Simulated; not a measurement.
# BeSe: from ε₂ to the dielectric constant ε∞

BeSe, cubic, space group F4̄3m (No. 216); a = 5.070 Å. The program computed the response with PBE and spin–orbit coupling, from independent transitions between the bands, on a mesh of 10 × 10 × 10 k-points, with Gaussian lines of 0.25 eV full width.

By the Kramers–Kronig relation, ε₂ at all energies fixes ε₁ at zero, which with the ions held still is ε∞.

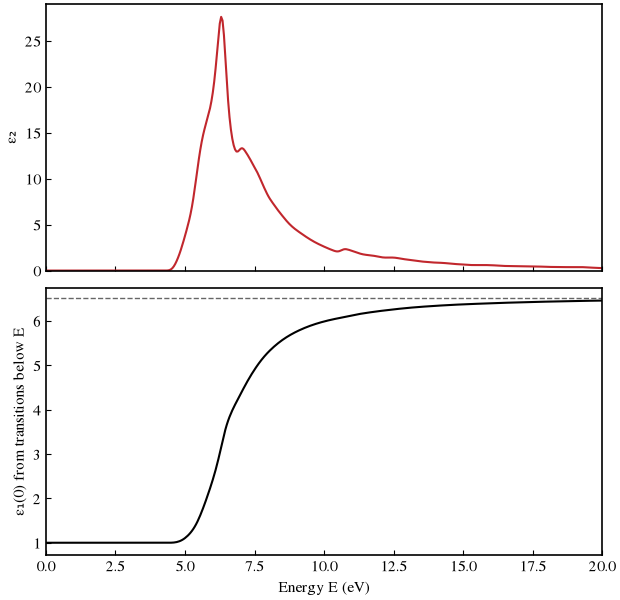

The lower curve adds up the transitions by ε₁(0) = 1 + (2/π) ∫ ε₂(E)/E dE, from zero to the energy on the axis. The dashed line marks where the run's own curve of ε₁ starts, 6.53. Half of what exceeds 1 is reached at 6.6 eV; transitions above 10 eV add 0.54. The integral ends at 6.46, so a small part comes from transitions beyond the plot. Weighted with E instead of 1/E, the same integral counts electrons: up to 20 eV it comes to 7.3 electrons for each BeSe.

Without local fields ε∞ as a rule comes out larger than with them. Excitons are missing, so measured absorption is stronger near its onset. PBE as a rule gives too small a gap, and with it too large a dielectric constant.

Measured cost: 38 s on 4 threads of Arm Neoverse V1, shared host (SCF and optical response, PBE, spin-orbit, BeSe, 2 atoms, k-mesh 8×8×8, cutoff 420 eV, dense mesh 10×10×10).
